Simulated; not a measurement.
**Sr_Li (0) in a 54-atom cell of LiF (Fm-3m)**

One charge state (0) of a substitutional impurity in LiF (Fm-3m), run in a cell of 54 host atoms with 1 Li taken out and 1 Sr put in.

Program: an electronic-structure code. Level of theory: plane-wave PAW DFT, PBEsol; relaxation and single points of a defect supercell. Results are calculated unless marked as measured.

### Step 1. The starting structure

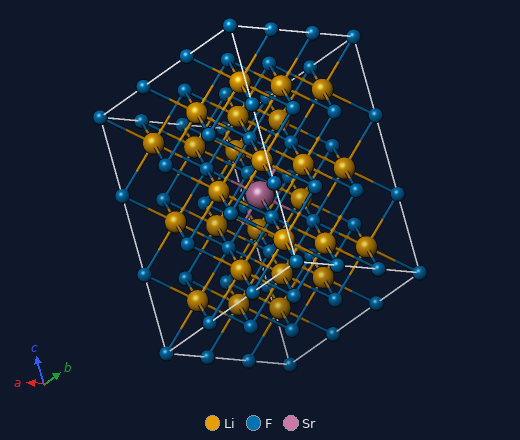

The cell as given, slightly off an axis (lithium orange, fluorine blue, strontium pink). Bonds to atoms that aren't drawn are left out. Some periodic images of atoms are drawn too.

The cell holds 54 atoms: 26 Li, 27 F and 1 Sr. Its edges and angles: a = 8.499 Å, b = 8.499 Å, c = 8.499 Å, α = 60.0°, β = 60.0°, γ = 60.0°. It derives from LiF (space group Fm-3m). Nearest the centre at fractional (0.667, 0.667, 0.333): Sr51 at 0.00 Å, F28 at 2.00 Å, F34 at 2.00 Å, F32 at 2.00 Å, F44 at 2.00 Å, F46 at 2.00 Å, F50 at 2.00 Å, Li13 at 2.83 Å.

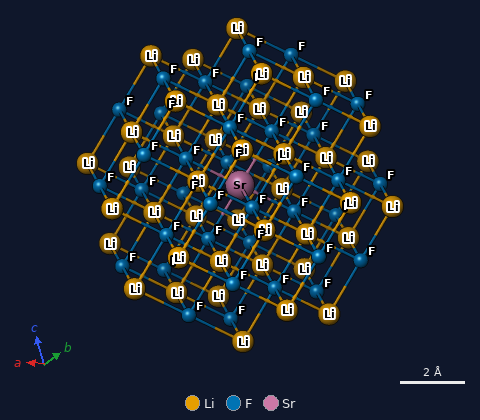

The atoms within 5 Å of the centre.

Coordinates:

```xyz
54
Lattice="0.0000 6.0099 6.0099 6.0099 0.0000 6.0099 6.0099 6.0099 0.0000" Properties=species:S:1:pos:R:3 pbc="T T T"
Li    0.0000    0.0000    0.0000
F     2.0033    2.0033    2.0033
Li    2.0033    2.0033    0.0000
F     4.0066    4.0066    2.0033
Li    4.0066    4.0066    0.0000
F     6.0099    6.0099    2.0033
Li    2.0033    0.0000    2.0033
F     4.0066    2.0033    4.0066
Li    4.0066    2.0033    2.0033
F     6.0099    4.0066    4.0066
Li    6.0099    4.0066    2.0033
F     8.0132    6.0099    4.0066
Li    4.0066    0.0000    4.0066
F     6.0099    2.0033    6.0099
Li    6.0099    2.0033    4.0066
F     8.0132    4.0066    6.0099
Li    8.0132    4.0066    4.0066
F    10.0165    6.0099    6.0099
Li    0.0000    2.0033    2.0033
F     2.0033    4.0066    4.0066
Li    2.0033    4.0066    2.0033
F     4.0066    6.0099    4.0066
Li    4.0066    6.0099    2.0033
F     6.0099    8.0132    4.0066
Li    2.0033    2.0033    4.0066
F     4.0066    4.0066    6.0099
Li    4.0066    4.0066    4.0066
F     6.0099    6.0099    6.0099
Li    6.0099    6.0099    4.0066
F     8.0132    8.0132    6.0099
Li    4.0066    2.0033    6.0099
F     6.0099    4.0066    8.0132
Li    6.0099    4.0066    6.0099
F     8.0132    6.0099    8.0132
Li    8.0132    6.0099    6.0099
F    10.0165    8.0132    8.0132
Li    0.0000    4.0066    4.0066
F     2.0033    6.0099    6.0099
Li    2.0033    6.0099    4.0066
F     4.0066    8.0132    6.0099
Li    4.0066    8.0132    4.0066
F     6.0099   10.0165    6.0099
Li    2.0033    4.0066    6.0099
F     4.0066    6.0099    8.0132
Li    4.0066    6.0099    6.0099
F     6.0099    8.0132    8.0132
Li    6.0099    8.0132    6.0099
F     8.0132   10.0165    8.0132
Li    4.0066    4.0066    8.0132
F     6.0099    6.0099   10.0165
Sr    6.0099    6.0099    8.0132
F     8.0132    8.0132   10.0165
Li    8.0132    8.0132    8.0132
F    10.0165   10.0165   10.0165
```

Screening for the image-charge correction: ε∞ = 2.09, ε0 = 9.46, from a response run on this crystal (DFPT, PBEsol) at that run's own cell.

The cell's shortest repeat is 8.5 Å.

Spin is on, and the cell's moment is fixed at 1 μB.

### Step 2. Relaxation, PBEsol

Each atom starts 0.05 Å or so off its site in a random direction: a symmetric start keeps its symmetry, and would miss off-centre moves and Jahn–Teller distortions. Forces are taken at one point at (¼, ¼, ¼). The electron count is odd, so at least one spin is unpaired; this run locks the moment at 1 μB.

The input, q0_M1.relax/input.yaml:

```yaml
crystal:
  lattice:
    - [0.0, 2.00329385, 2.00329385]
    - [2.00329385, 0.0, 2.00329385]
    - [2.00329385, 2.00329385, 0.0]
  atoms:
    - { symbol: Li, position: [0.0, 0.0, 0.0] }
    - { symbol: F, position: [0.5, 0.5, 0.5] }
  supercell: [3, 3, 3]
  defects: [{ substitution: { at: 50, symbol: Sr } }]
basis:
  ecutwfc: 420
  xc_grid: 2
hamiltonian:
  xc: pbesol
  pseudopotentials: { kind: paw, paw: { folder: soft_1 }, xc_functional: pbe }
kpoints:
  mp_grid: { grid: [1, 1, 1], shift: [0.25, 0.25, 0.25] }
magnetization:
  spin_polarized: true
  initial_magnetization: 1
  spin_locking: { lock_magnetization: hard }
scf:
  occupations: { method: fixed }
  max_iter: 100
output:
  forces: true
  charged_corrections: { epsilon: 2.09, static_epsilon: 9.46 }
relax:
  f_tol: 0.02
  max_steps: 80
  random_displacement: { amplitude: 0.05, seed: 3424 }
checkpoint:
  write: "../q0_M1.relax.run"
  compress: false
  write_wavefunctions: true
  write_every: 100000
```

Command:

```
$ dft run input.yaml --threads 4 --pin off --max-ram 7536MiB --backend cpu --events-out ev --progress --plain --runs-dir out
```

Numbers of over 12 decimals in the logs are rounded to 6 here.

The program printed:

```text
[... repeated set-up lines and file paths are left out, and long positions are rounded to six places ...]
Engine: dft, aarch64-unknown-linux-gnu
Pseudopotentials: kind: paw
Pseudopotential: Li, paw, valence charge 3, recommended cutoff 420 eV (normal), soft_1/Li.paw
Pseudopotential: F, paw, valence charge 7, recommended cutoff 420 eV (normal), soft_1/F.paw
Pseudopotential: Sr, paw, valence charge 10, recommended cutoff 420 eV (normal), soft_1/Sr.paw
Functional definition: PBEsol
  exchange = pbesol_x
  correlation = pbesol_c
Crystal: 54 atoms, lattice volume = 434.138 Å³
Basis set: ecut = 420 eV, 8441 PW (Γ), exchange–correlation on 120×120×120 points (8 copies of the dense FFT grid, shifted against one another)
Bands: 193, of which v1, the nominal top of the filled ones, is band 139 counted from 1 (138 counted from 0)
Symmetry: 1 space group operations
k-points: 1
Non-local potential: Li, projectors of the file, l = 0: 3, l = 1: 2, l = 2: 1
Non-local potential: F, projectors of the file, l = 0: 2, l = 1: 2, l = 2: 1
Non-local potential: Sr, projectors of the file, l = 0: 3, l = 1: 2, l = 2: 2
PAW form: soft (Blöchl's): semilocal exchange-correlation on the pseudo side does not see the compensation charge
PAW frozen core: F, regenerated for the run's functional, and the local potential with it (the file was generated under x = pbe(κ = 0.804, μ = 0.219515), c = pbe(β = 0.066725))
PAW frozen core: Sr, regenerated for the run's functional, and the local potential with it (the file was generated under x = pbe(κ = 0.804, μ = 0.219515), c = pbe(β = 0.066725))
PAW one-centre angular grid: Li, 110 points (default); XC on 64 Gauss nodes
PAW one-centre angular grid: F, 110 points (default); XC on 64 Gauss nodes
PAW one-centre angular grid: Sr, 110 points (default); XC on 64 Gauss nodes
Initial density: superposition of atomic densities (chi_scale 0.1, normalization cell, long waves kept (reshape's long-wave potential 0.23 eV rms))
Starting moments: Σ|m| = 1 μB on 54 of 54 sites
Initial wavefunctions: pseudopotential atomic-orbital guess
Functional: x = pbesol(κ = 0.804, μ = 0.123457), c = pbesol(β = 0.046)
SCF iter   1: F=—  HF=-30462.487925 eV  |F-HF|=—  |Δ(HF+E_count)|=         —  Δρ=4.31e-2 (↑4.31e-2 ↓3.97e-2)  dr2=3.83e1  dr2_m=2.33e-1  M=1.000 μB ∫|m|=1.036 μB  β_m=0.30  ethr=3.10e-3  ⟨swp⟩=6.0  Hψ=1417  notcnv=0  defer=102
preconditioner: auto → Resta (q_TF=auto, 2.531 Å⁻¹)  ε∞=2.9  [insulator: Δε(μ)=0.053 eV  Ē_g=18.639 eV  n_scr=112 (ndim 8)  ℏωp=25.9 eV  f_vac=0.000  ε∞_Penn≈2.9]
spin=Collinear: Resta preconditioning applied to the charge; magnetization (m = ρ↑ − ρ↓) channel mixes plain (no charge-response kernel on spin).
SCF iter   2: F=—  HF=-30456.264866 eV  |F-HF|=—  |Δ(HF+E_count)|=    6.22e0  Δρ=2.48e-2 (↑2.48e-2 ↓2.45e-2)  dr2=1.42e1  dr2_m=6.70e-2  M=1.000 μB ∫|m|=1.013 μB  β_m=0.50  ethr=3.10e-3  ⟨swp⟩=4.5  Hψ=648  notcnv=0  defer=102
SCF iter   3: F=—  HF=-30455.331009 eV  |F-HF|=—  |Δ(HF+E_count)|=   9.34e-1  Δρ=9.89e-3 (↑9.89e-3 ↓7.97e-3)  dr2=7.06e-1  dr2_m=7.26e-2  M=1.000 μB ∫|m|=1.032 μB  β_m=0.53  ethr=3.10e-3  ⟨swp⟩=3.0  Hψ=656  notcnv=0  defer=96
SCF iter   4: F=—  HF=-30455.399417 eV  |F-HF|=—  |Δ(HF+E_count)|=   6.84e-2  Δρ=5.07e-3 (↑5.07e-3 ↓4.30e-3)  dr2=2.17e-1  dr2_m=1.87e-2  M=1.000 μB ∫|m|=1.028 μB  β_m=0.77  ethr=2.55e-4  ⟨swp⟩=2.0  Hψ=488  notcnv=0  defer=105
SCF iter   5: F=—  HF=-30455.452418 eV  |F-HF|=—  |Δ(HF+E_count)|=   5.30e-2  Δρ=2.51e-3 (↑2.51e-3 ↓2.40e-3)  dr2=5.70e-2  dr2_m=1.05e-3  M=1.000 μB ∫|m|=1.027 μB  β_m=0.63  ethr=7.83e-5  ⟨swp⟩=3.0  Hψ=526  notcnv=0  defer=105
SCF iter   6: F=—  HF=-30455.446408 eV  |F-HF|=—  |Δ(HF+E_count)|=   6.01e-3  Δρ=3.90e-4 (↑3.90e-4 ↓3.58e-4)  dr2=1.85e-3  dr2_m=1.24e-4  M=1.000 μB ∫|m|=1.030 μB  β_m=0.77  ethr=2.06e-5  ⟨swp⟩=3.0  Hψ=524  notcnv=0  defer=105
SCF iter   7: F=—  HF=-30455.447895 eV  |F-HF|=—  |Δ(HF+E_count)|=   1.49e-3  Δρ=1.12e-4 (↑1.12e-4 ↓1.06e-4)  dr2=1.69e-4  dr2_m=9.67e-6  M=1.000 μB ∫|m|=1.031 μB  β_m=0.84  ethr=6.69e-7  ⟨swp⟩=2.0  Hψ=615  notcnv=0  defer=105
SCF iter   8: F=—  HF=-30455.447971 eV  |F-HF|=—  |Δ(HF+E_count)|=   7.60e-5  Δρ=3.84e-5 (↑3.84e-5 ↓3.17e-5)  dr2=1.33e-5  dr2_m=6.56e-7  M=1.000 μB ∫|m|=1.031 μB  β_m=0.85  ethr=6.10e-8  ⟨swp⟩=2.0  Hψ=519  notcnv=0  defer=105
SCF iter   9: F=—  HF=-30455.447973 eV  |F-HF|=—  |Δ(HF+E_count)|=   1.99e-6  Δρ=2.11e-5 (↑2.11e-5 ↓1.96e-5)  dr2=4.21e-6  dr2_m=7.57e-8  M=1.000 μB ∫|m|=1.031 μB  β_m=0.75  ethr=3.61e-9  ⟨swp⟩=4.0  Hψ=1058  notcnv=0
SCF iter  10: F=-30455.447972 eV  HF=-30455.447972 eV  |F-HF|=5.25e-9  |Δ(HF+E_count)|=   7.31e-7  Δρ=2.06e-6 (↑2.06e-6 ↓1.80e-6)  dr2=5.28e-8  dr2_m=2.02e-9  M=1.000 μB ∫|m|=1.031 μB  ethr=1.52e-9  ⟨swp⟩=3.0  Hψ=868  notcnv=0
SCF 1 converged in 10 iterations: F = -30455.447972 eV  dr2 = 5.28e-8
  greatest PAW one-centre occupation: 1.000 electrons in one spin orbital (limit 2), on the Li atom at site 12 (counted from 0), in its partial waves of l = 0
relax step   1: F+E_penalty+E_count = -30455.44797182 eV  Δ(F+E_penalty+E_count) = +0.000e0 eV  max|allowed force component| = 7.646e0 eV/Å  Δτ_max = 0.0000 Å  (10 SCF iters, dr2 threshold 1.00e-5 eV, accepted)
[... the SCF cycles and remarks between the steps are left out from here to the last step ...]
relax step   2: F+E_penalty+E_count = -30459.70310212 eV  Δ(F+E_penalty+E_count) = -4.255e0 eV  max|allowed force component| = 1.996e0 eV/Å  Δτ_max = 0.1951 Å  (6 SCF iters, dr2 threshold 1.00e-4 eV, accepted)
relax step   3: F+E_penalty+E_count = -30460.50197652 eV  Δ(F+E_penalty+E_count) = -7.989e-1 eV  max|allowed force component| = 4.024e-1 eV/Å  Δτ_max = 0.1559 Å  (7 SCF iters, dr2 threshold 1.00e-4 eV, accepted)
relax step   4: F+E_penalty+E_count = -30460.54130733 eV  Δ(F+E_penalty+E_count) = -3.933e-2 eV  max|allowed force component| = 5.375e-1 eV/Å  Δτ_max = 0.2000 Å  (8 SCF iters, dr2 threshold 1.01e-5 eV, accepted)
relax step   5: F+E_penalty+E_count = -30460.69782325 eV  Δ(F+E_penalty+E_count) = -1.565e-1 eV  max|allowed force component| = 9.550e-2 eV/Å  Δτ_max = 0.1171 Å  (7 SCF iters, dr2 threshold 1.81e-5 eV, accepted)
relax step   6: F+E_penalty+E_count = -30460.71463064 eV  Δ(F+E_penalty+E_count) = -1.681e-2 eV  max|allowed force component| = 4.310e-2 eV/Å  Δτ_max = 0.0270 Å  (7 SCF iters, dr2 threshold 5.70e-7 eV, accepted)
relax step   7: F+E_penalty+E_count = -30460.71710801 eV  Δ(F+E_penalty+E_count) = -2.477e-3 eV  max|allowed force component| = 2.841e-2 eV/Å  Δτ_max = 0.0121 Å  (8 SCF iters, accepted)
[...]
relax step  14: F+E_penalty+E_count = -30460.72097039 eV  Δ(F+E_penalty+E_count) = -1.489e-3 eV  max|allowed force component| = 1.630e-2 eV/Å  Δτ_max = 0.0165 Å  (10 SCF iters, accepted)
relax step  15: F+E_penalty+E_count = -30460.72400475 eV  Δ(F+E_penalty+E_count) = -3.034e-3 eV  max|allowed force component| = 2.676e-2 eV/Å  Δτ_max = 0.0201 Å  (9 SCF iters, accepted)
relax step  16: F+E_penalty+E_count = -30460.72851203 eV  Δ(F+E_penalty+E_count) = -4.507e-3 eV  max|allowed force component| = 3.294e-2 eV/Å  Δτ_max = 0.0244 Å  (7 SCF iters, dr2 threshold 7.16e-7 eV, accepted)
relax step  17: F+E_penalty+E_count = -30460.73181020 eV  Δ(F+E_penalty+E_count) = -3.298e-3 eV  max|allowed force component| = 4.649e-2 eV/Å  Δτ_max = 0.0213 Å  (7 SCF iters, dr2 threshold 1.08e-6 eV, accepted)
relax step  18: F+E_penalty+E_count = -30460.73230142 eV  Δ(F+E_penalty+E_count) = -4.912e-4 eV  max|allowed force component| = 5.281e-2 eV/Å  Δτ_max = 0.0109 Å  (6 SCF iters, dr2 threshold 2.16e-6 eV, accepted)
relax step  19: F+E_penalty+E_count = -30460.73145789 eV  Δ(F+E_penalty+E_count) = +8.435e-4 eV  max|allowed force component| = 6.292e-2 eV/Å  Δτ_max = 0.0538 Å  (7 SCF iters, dr2 threshold 2.79e-6 eV, rejected (line search))
relax step  20: F+E_penalty+E_count = -30460.73652703 eV  Δ(F+E_penalty+E_count) = -4.226e-3 eV  max|allowed force component| = 3.852e-2 eV/Å  Δτ_max = 0.0269 Å  (9 SCF iters, accepted)
relax step  21: F+E_penalty+E_count = -30460.73623210 eV  Δ(F+E_penalty+E_count) = +2.949e-4 eV  max|allowed force component| = 5.035e-2 eV/Å  Δτ_max = 0.0414 Å  (8 SCF iters, dr2 threshold 7.89e-7 eV, rejected (line search))
relax step  22: F+E_penalty+E_count = -30460.73805042 eV  Δ(F+E_penalty+E_count) = -1.523e-3 eV  max|allowed force component| = 2.512e-2 eV/Å  Δτ_max = 0.0207 Å  (8 SCF iters, accepted)
SCF iter   1: F=—  HF=-30460.737376 eV  |F-HF|=—  |Δ(HF+E_count)|=         —  Δρ=2.57e-4 (↑2.53e-4 ↓2.57e-4)  dr2=2.93e-4  dr2_m=7.08e-6  M=1.000 μB ∫|m|=1.029 μB  β_m=0.30  ethr=2.08e-6  ⟨swp⟩=5.0  Hψ=673  notcnv=0  defer=105
SCF iter   2: F=—  HF=-30460.737415 eV  |F-HF|=—  |Δ(HF+E_count)|=   3.87e-5  Δρ=1.81e-4 (↑1.77e-4 ↓1.81e-4)  dr2=1.51e-4  dr2_m=3.34e-6  M=1.000 μB ∫|m|=1.029 μB  β_m=0.65  ethr=1.06e-7  ⟨swp⟩=1.5  Hψ=403  notcnv=0  defer=104
SCF iter   3: F=—  HF=-30460.737470 eV  |F-HF|=—  |Δ(HF+E_count)|=   5.46e-5  Δρ=2.30e-5 (↑2.13e-5 ↓2.30e-5)  dr2=6.08e-6  dr2_m=4.72e-8  M=1.000 μB ∫|m|=1.029 μB  β_m=0.62  ethr=5.44e-8  ⟨swp⟩=2.0  Hψ=509  notcnv=0  defer=100
SCF iter   4: F=—  HF=-30460.738078 eV  |F-HF|=—  |Δ(HF+E_count)|=   6.09e-4  Δρ=8.87e-6 (↑8.87e-6 ↓8.38e-6)  dr2=7.80e-7  dr2_m=2.64e-8  M=1.000 μB ∫|m|=1.029 μB  β_m=0.78  ethr=2.20e-9  ⟨swp⟩=2.0  Hψ=503  notcnv=0  defer=100
iter 5 did not close the SCF: its close was put off for a magnetic moment that had not settled (scf_convergence_deferred on its scf_iter line)
SCF iter   5: F=-30460.738078 eV  HF=-30460.738078 eV  |F-HF|=8.57e-9  |Δ(HF+E_count)|=   1.54e-7  Δρ=1.79e-6 (↑1.79e-6 ↓1.77e-6)  dr2=5.00e-8  dr2_m=3.68e-10  M=1.000 μB ∫|m|=1.029 μB  β_m=0.87  ethr=3.61e-11  ⟨swp⟩=3.0  Hψ=1184  notcnv=0
SCF iter   6: F=-30460.738078 eV  HF=-30460.738078 eV  |F-HF|=1.05e-8  |Δ(HF+E_count)|=   7.18e-9  Δρ=1.18e-6 (↑1.14e-6 ↓1.18e-6)  dr2=1.41e-8  dr2_m=4.11e-11  M=1.000 μB ∫|m|=1.029 μB  ethr=1.80e-11  ⟨swp⟩=2.0  Hψ=935  notcnv=0
SCF 23 converged in 6 iterations: F = -30460.738078 eV  dr2 = 1.41e-8
relax step  23: F+E_penalty+E_count = -30460.73807833 eV  Δ(F+E_penalty+E_count) = -2.791e-5 eV  max|allowed force component| = 1.459e-2 eV/Å  Δτ_max = 0.0077 Å  (6 SCF iters, accepted)
NSCF: frozen V_eff on 1 k-points
the band table was solved once a step of the walk had ended and its energy, with any forces and stress, was formed, with the checks that follow a solve (1961 applications of the Hamiltonian). They found nothing against the state; [...]
SCF converged after 6 iterations
Stability checked in part: among states of this total moment the steps that led to this state did not find it unstable. No probe was made; neither looks for a lower state of another moment (fixed_total_moment; see scf.lower_state_search)
Magnetization: 1.0000 μB (139.0000 up, 138.0000 down)
Absolute magnetization: 1.0287 μB (∫|ρ↑−ρ↓|, with the PAW one-centre terms)
Spin contamination: 0.0013 ħ² per cell (⟨S²⟩ above its minimum at these occupations)
Per-site moments (μB) at R_I (Å): [(0.00039045, 0.750248), (0.000160275, 0.793538), (0.000696139, 0.825281), [... 51 left out ...]
Free energy (F): -30460.738078 eV
Harris-Foulkes:  -30460.738078 eV  (|F-HF|=1.05e-8)
Internal energy: -30460.738078 eV  (E = F + TS)
E sigma→0 (E₀):  -30460.738078 eV
Fermi energy:    9.797415 (↑ 9.797415, ↓ 1.874948) eV
--- Per-component energies (eV) ---
  E_band       = -2993.757566
  E_kinetic    = 6068.920327
  E_local      = -17771.522724  (includes V_loc(G=0)·N_el)
  E_nonlocal   = 2099.211260
  E_hartree    = 6101.044606
  E_xc         = -2490.798693
  E_vxc        = -3149.196117  (∫ρ·V_xc dr)
  E_paw        = -8584.997169  (= ΣΔE_a)
  E_vpaw       = -2443.291282  (= ΣTr[D̂ρ^β])
  E_aug_tail   = 0.025877  (compensation charges beyond the density's cutoff)
  E_ewald      = -15883.901862
  E_core_change = 1.280300  (= ΣΔE_core)
  E_smearing   = -0.000000  (= −TS)
  E_closure    = 0.000000  (closes the sum)
  Σ components = -30460.738078   (vs F -30460.738078, Δ=0.00e0)
--- Forces (eV/Å), atoms counted from 1 ---
  atom   1  Li    -0.00124853    -0.00113486     0.00076140
  atom   2  F     -0.00024800    -0.00046636     0.00048032
  [... 25 atoms left out ...]
  atom  28  F     -0.00912144    -0.00571436     0.01189262
  [... 3 atoms left out ...]
  atom  32  F      0.00236547    -0.00263326    -0.00389086
  [... 1 atom left out ...]
  atom  34  F     -0.00222779    -0.00784870     0.00966636
  atom  35  Li    -0.00330927     0.00168735     0.00611343
  [... 8 atoms left out ...]
  atom  44  F     -0.00752391     0.00159737    -0.01459550
  [... 1 atom left out ...]
  atom  46  F     -0.00791039    -0.00068573     0.00988402
  atom  47  Li     0.00319823    -0.00225431     0.00546914
  [... 2 atoms left out ...]
  atom  50  F      0.01435311     0.00187883     0.00749987
  atom  51  Sr     0.00845298     0.00157250    -0.01048743
  [... 1 atom left out ...]
  atom  53  Li    -0.00334105    -0.00245786    -0.00223082
  [... 1 atom left out ...]
  max |Σ_I F_I| component: 2.76e-5 eV/Å
--- Band table (eV) ---
  k-point 0 ↑: bands = ["-38.6599", "-38.6470", "-38.6393", "-38.5818", [... 185 left out ...] "18.9047", "18.9635", "19.0887", "19.1840"]
  k-point 0 ↓: bands = ["-38.6506", "-38.6369", "-38.6290", "-38.5798", [... 185 left out ...] "18.9504", "19.0959", "19.2001", "19.2340"]
--- Relaxed structure (23 steps of the walk, 19 accepted, 0 SCFs on fresh bases) ---
  F+E_penalty+E_count = -30460.73807833 eV   max|allowed force component| = 1.459e-2 eV/Å
  atoms:
    - { symbol: Li, position: [0.005873, 0.003295, -0.004322] }
    - { symbol: F, position: [0.167594, 0.165017, 0.166287] }
    [... 25 atoms left out ...]
    - { symbol: F, position: [0.477996, 0.475616, 0.489393] }
    [... 3 atoms left out ...]
    - { symbol: F, position: [0.473098, 0.851773, 0.154634] }
    [... 1 atom left out ...]
    - { symbol: F, position: [0.478961, 0.887184, 0.490551] }
    - { symbol: Li, position: [0.320765, 0.660064, 0.690518] }
    [... 8 atoms left out ...]
    - { symbol: F, position: [0.854568, 0.470871, 0.154411] }
    [... 1 atom left out ...]
    - { symbol: F, position: [0.889723, 0.476326, 0.490593] }
    - { symbol: Li, position: [0.662810, 0.318149, 0.690353] }
    [... 2 atoms left out ...]
    - { symbol: F, position: [0.854993, 0.851766, 0.155085] }
    - { symbol: Sr, position: [0.663285, 0.660722, 0.346878] }
    [... 1 atom left out ...]
    - { symbol: Li, position: [0.662981, 0.660479, 0.689407] }
    [... 1 atom left out ...]
```

Wall time 2.9 min (4 threads of Arm Neoverse V1, shared host); peak memory 1.2 GiB; 11 min of CPU time.

[end of part 1 of 2]

[Logs are printed without paths, hosts, clocks, repeated set-up lines and the standing remarks that a program may print on its own settings, such as how far it seeks lower states.]

[Hosts, paths, dates, database ids (printed as entryN), source tags and the programs' standing remarks are cut or masked in the printed files.]

[A defect's name tells the site on which it was built; relaxed atoms can leave that site.]

[For some hosts the program warned that the k-mesh of the response run may be too coarse for force constants and the static dielectric constant; such warnings are not shown here.]
